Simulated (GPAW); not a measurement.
# Electron bands of W₂C

W₂C (space group P3̄m1, No. 164), with a = 3.070 Å and c = 4.678 Å. The bands below were computed with PBE in GPAW (a plane-wave cutoff of 500 eV and 12 × 12 × 8 k-points). Dots are the computed points. Zero is the Fermi level.

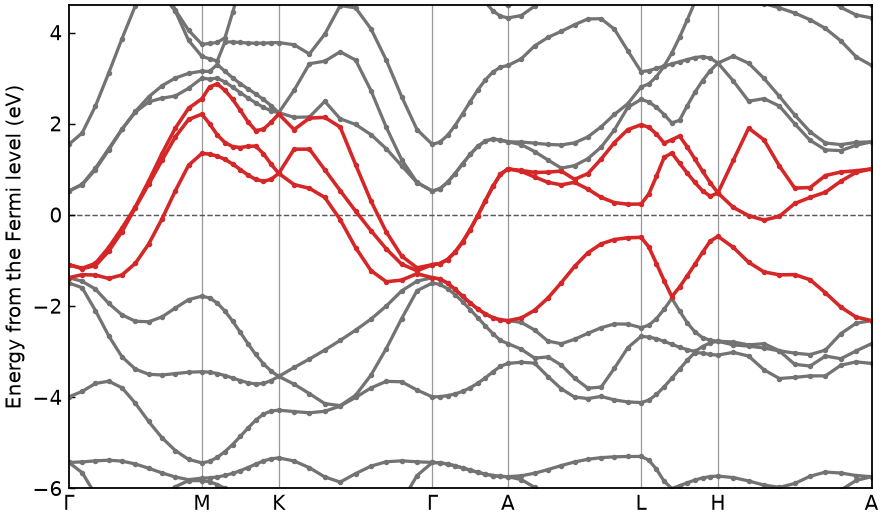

Three bands cross the Fermi level on these lines, so there is no gap. The lowest of them runs from −2.32 eV at A to 1.35 eV at M. Another, higher up, runs from −1.23 eV between Γ and K (about 10 % of the way from Γ) to 2.21 eV at M. No spin–orbit coupling is included, which for W changes the bands noticeably.

The run (GPAW, SCF and bands, PBE, W2C, 3 atoms, k-mesh 12×12×8, cutoff 500 eV, dense mesh 18×18×12) took 5.1 min on 2 MPI ranks of Arm Neoverse V1, shared host.
